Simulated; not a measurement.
## Single-point calculation, with input and output: Cu

Cu (3 atoms in the cell), computed with DFT PBE, scalar-relativistic, plane waves, PAW, no spin polarisation.

The structure derives from an entry of the Crystallography Open Database. It belongs to a series of runs on one base structure; here: band edges of the strained film's bulk.

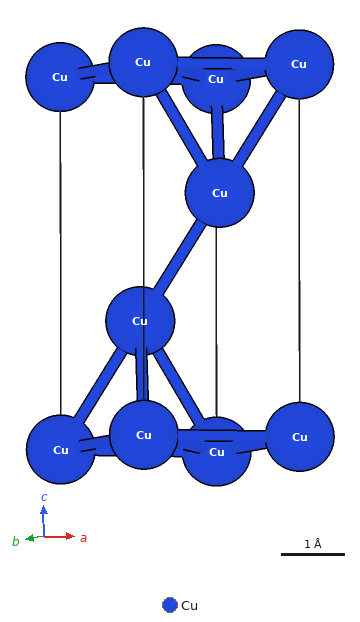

Figure 1. The input geometry (ball-and-stick view of the reduced cell, seen at an oblique angle).

### Input file
```yaml
crystal:
  lattice:
    - [4.2468472395, 3.1563e-06, 0.0047791095]
    - [4.4637e-06, 6.0059475269, -0.0079331063]
    - [-2.1218980296, -0.0017922629, 1.3505570883]
  atoms:
    - { symbol: Cu, position: [0.0, 0.0, 0.0] }
    - { symbol: Cu, position: [0.3333333333, 0.6666666667, 0.0] }
    - { symbol: Cu, position: [0.6666666667, 0.3333333333, 0.0] }
basis:
  ecutwfc: 420
kpoints:
  mp_grid: { grid: [8, 6, 25] }
hamiltonian:
  xc: pbe
scf:
  occupations: { method: gaussian, width: 0.1 }
output:
  forces: true
  stress: true
  eigenvalues: true
  write_density: true
  write_potential: true
  elf: true
  volumetric_format: npy
```

Run as:
```bash
dft run input.yaml --threads 8 --pin off --max-ram 20480MiB --backend cpu --events-out ev --progress --plain --runs-dir out
```

### Log
```
Engine: dft, x86_64-unknown-linux-gnu
Pseudopotentials: kind: paw
Pseudopotential: Cu, paw, valence charge 19, recommended cutoff 420 eV (normal), Cu.paw
Functional definition: PBE
  parameter kappa = 0.804
  parameter beta = 0.06672455060314922
  exchange = pbe_x(kappa = kappa, mu = beta*pi^2/3)
  correlation = pbe_c(beta = beta)
Crystal: 3 atoms, lattice volume = 34.509 Å³
Basis set: ecut = 420 eV, 673 PW (Γ), exchange–correlation on 60×90×36 points (8 copies of the dense FFT grid, shifted against one another)
Bands: 35, of which v1, the nominal top of the filled ones, is band 29 counted from 1 (28 counted from 0)
Symmetry: 6 space group operations
Space group: P-1 (ITA 2), of the structure as read, at distance tolerance 3.3e-5 Å
k-points: 602 of 1200
Non-local potential: Cu, projectors of the file, l = 0: 3, l = 1: 2, l = 2: 3, l = 3: 1
PAW form: soft (Blöchl's): semilocal exchange-correlation on the pseudo side does not see the compensation charge
PAW one-centre angular grid: Cu, 590 points (default); XC on 64 Gauss nodes
Initial density: superposition of atomic densities (neutral atoms: chi_scale 0, normalization atom), corrected by the library's trained network
Initial wavefunctions: pseudopotential atomic-orbital guess
Functional: x = pbe(κ = 0.804, μ = 0.2195149727645171), c = pbe(β = 0.06672455060314922)
SCF iter   1: F=—  HF=-19875.412604 eV  |F-HF|=—  |Δ(HF+E_count)|=         —  Δρ=1.03e-3  dr2=1.33e-4  ethr=1.77e-3  ⟨swp⟩=5.2  Hψ=68788  notcnv=0  defer=247
preconditioner: auto → Kerker (q_TF=auto, 2.966 Å⁻¹)  [metal: Δε(μ)=0.004 eV  Ē_g=11.452 eV  σ=0.100 eV  W_gap=0.02  n_scr=18 (ndim 8)  ℏωp=36.3 eV  f_vac=0.000  D(μ)=0.96/eV (n_scr^D=4)]
SCF iter   2: F=—  HF=-19875.413037 eV  |F-HF|=—  |Δ(HF+E_count)|=   4.33e-4  Δρ=5.93e-4  dr2=5.02e-5  ethr=2.33e-7  ⟨swp⟩=3.0  Hψ=51483  notcnv=0  defer=249
SCF iter   3: F=—  HF=-19875.413102 eV  |F-HF|=—  |Δ(HF+E_count)|=   6.53e-5  Δρ=1.94e-4  dr2=5.16e-6  ethr=8.81e-8  ⟨swp⟩=2.0  Hψ=29942  notcnv=0  defer=249
SCF iter   4: F=—  HF=-19875.413101 eV  |F-HF|=—  |Δ(HF+E_count)|=   1.68e-6  Δρ=8.26e-5  dr2=1.76e-6  ethr=9.06e-9  ⟨swp⟩=2.0  Hψ=35500  notcnv=0  defer=249
SCF iter   5: F=—  HF=-19875.413101 eV  |F-HF|=—  |Δ(HF+E_count)|=   7.10e-8  Δρ=4.16e-5  dr2=4.63e-7  ethr=3.08e-9  ⟨swp⟩=1.0  Hψ=20052  notcnv=0  defer=249
SCF iter   6: F=-19875.413101 eV  HF=-19875.413101 eV  |F-HF|=4.39e-8  |Δ(HF+E_count)|=   1.53e-8  Δρ=1.12e-5  dr2=3.55e-8  ethr=1.75e-10  ⟨swp⟩=8.6  Hψ=136580  notcnv=0
SCF 1 converged in 6 iterations: F = -19875.413101 eV  dr2 = 3.55e-8
  greatest PAW one-centre occupation: 1.000 electrons in one spin orbital (limit 2), on the Cu atom at site 2 (counted from 0), in its partial waves of l = 0
```

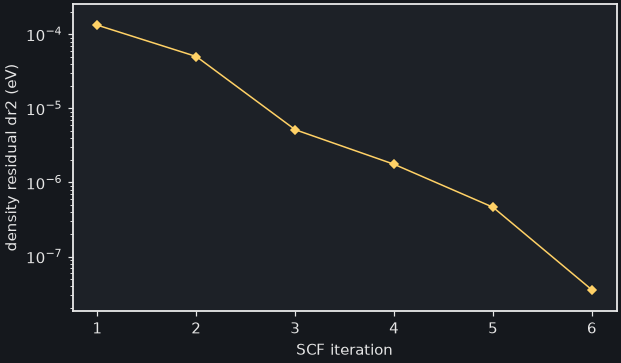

Figure 2. Convergence of the self-consistent field: density residual dr2 against the SCF iteration. The residual falls at every step.

```
SCF converged after 6 iterations
Free energy (F): -19875.413101 eV
Harris-Foulkes:  -19875.413101 eV  (|F-HF|=4.39e-8)
Internal energy: -19875.408276 eV  (E = F + TS)
E sigma→0 (E₀):  -19875.410688 eV
Entropy (-TS):   -0.004824 eV (-1.608 meV/atom)
Fermi energy:    17.383099 eV
--- Per-component energies (eV) ---
  E_band       = -1049.824386
  E_kinetic    = 901.180993
  E_local      = -12022.342067  (includes V_loc(G=0)·N_el)
  E_nonlocal   = 1168.393090
  E_hartree    = 5302.005770
  E_xc         = -269.577859
  E_vxc        = -347.953923  (∫ρ·V_xc dr)
  E_paw        = -4987.354251  (= ΣΔE_a)
  E_vpaw       = -1353.094502  (= ΣTr[D̂ρ^β])
  E_aug_tail   = 0.000924  (compensation charges beyond the density's cutoff)
  E_ewald      = -9967.714876
  E_smearing   = -0.004824  (= −TS)
  E_closure    = 0.000000  (closes the sum)
  Σ components = -19875.413101   (vs F -19875.413101, Δ=0.00e0)
--- Forces (eV/Å), atoms counted from 1 ---
  atom   1  Cu     0.00000000     0.00000000     0.00000000
  atom   2  Cu     0.00000000     0.00000000     0.00000000
  atom   3  Cu     0.00000000     0.00000000    -0.00000000
  max |Σ_I F_I| component: 3.85e-28 eV/Å
--- Stress (GPa, compression-positive) ---
        9.375006      -3.631197       0.015011
       -3.631197      12.100399      -0.024385
        0.015011      -0.024386       0.015310
  P = ⅓ Tr σ = 7.1636 GPa (71.636 kbar)
--- Band table (eV; the first three rows and the last of 602) ---
  k-point 0: bands = ["-95.3054", "-95.2908", "-95.2908", "-52.7226", "-52.7226", "-52.6274", "-52.6274", "-52.6205", "-52.6144", "-52.6144", "-52.6069", "-52.5975", "7.7310", "11.3538", "11.3538", "13.9249", "13.9876", "13.9876", "14.2914", "14.3657", "14.3657", "14.4552", "14.6729", "14.6729", "15.0270", "15.2937", "15.3709", "15.3709", "15.4645", "15.4645", "27.1813", "27.1813", "37.5389", "37.5389", "37.6991"]
  k-point 1: bands = ["-95.3050", "-95.2906", "-95.2906", "-52.7223", "-52.7221", "-52.6295", "-52.6293", "-52.6211", "-52.6151", "-52.6150", "-52.6085", "-52.6003", "7.8692", "11.4556", "11.4601", "13.9079", "13.9615", "13.9624", "14.2159", "14.2174", "14.2952", "14.4785", "14.7079", "14.7092", "15.0154", "15.3006", "15.3919", "15.3923", "15.6320", "15.6341", "27.2735", "27.2879", "35.0902", "35.1944", "38.1642"]
  k-point 2: bands = ["-95.3036", "-95.2900", "-95.2899", "-52.7212", "-52.7208", "-52.6353", "-52.6350", "-52.6228", "-52.6172", "-52.6169", "-52.6134", "-52.6080", "8.2784", "11.7472", "11.7557", "13.8630", "13.8634", "13.8640", "13.9697", "13.9717", "14.2951", "14.5468", "14.8195", "14.8212", "14.9853", "15.3299", "15.3764", "15.3778", "16.0431", "16.0487", "27.5650", "27.5941", "32.5420", "32.6378", "36.0260"]
  k-point 601: bands = ["-95.2922", "-95.2865", "-95.2853", "-52.7221", "-52.7205", "-52.7133", "-52.6662", "-52.6583", "-52.6411", "-52.6327", "-52.6303", "-52.6055", "11.9838", "12.4861", "12.6599", "13.0801", "13.0956", "14.1446", "14.3821", "14.6795", "14.7482", "15.3293", "15.3559", "15.3573", "15.6300", "15.6869", "15.8154", "15.8804", "17.5569", "18.9439", "20.7854", "25.6481", "26.7559", "27.2276", "28.2014"]
```

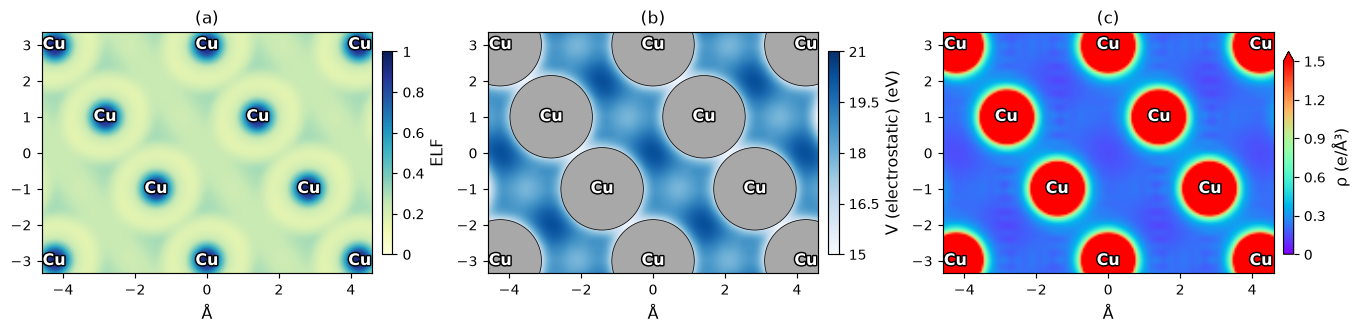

Figure 3. (a) electron localisation function; (b) electrostatic potential energy of an electron; (c) valence pseudo-density on the (001) plane of the calculation cell. Grey discs, where drawn, cover atomic cores. Atoms in the plane: Cu. Cu–Cu (2.45 Å): the density is about 0.32 e/Å³ at the midpoint; the ELF is about 0.20 at the midpoint; no localised pair between them. Away from the nuclei the density in this plane falls to 0.13 e/Å³ at its lowest. The strong features right at Cu lie inside the PAW spheres (semicore, d or f shells) and say nothing about bonding. Outside the cores the potential energy rises away from the atoms and is highest about 1.7 Å from the nearest atoms; outside the discs it spans about 5 eV, and its zero is arbitrary. In a PAW calculation such maps are meaningful between the atoms, not at the nuclei.

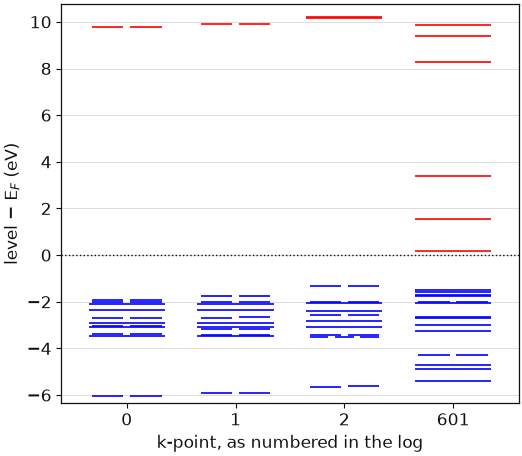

Figure 4. Kohn–Sham levels near the Fermi level (dotted) at the few k-points that the log prints; levels within 0.02 eV of each other stand side by side. The system is metallic on the full mesh.

### Summary

```tsv
quantity	value
outcome	converged
space group (tolerance 0.01 Å)	Immm (71)
electrons treated	57
free energy	−19875.4131 eV
Fermi energy	17.383 eV
gap on the k-point mesh	none (metallic)
pressure	7.16 GPa
largest force (length of the vector)	under 0.001 eV/Å
hardware	8 threads of Intel Xeon @ 2.70GHz, 189 GiB of memory available, shared host
wall time	16 s (CPU time 93 s)
peak memory	0.86 GiB
```
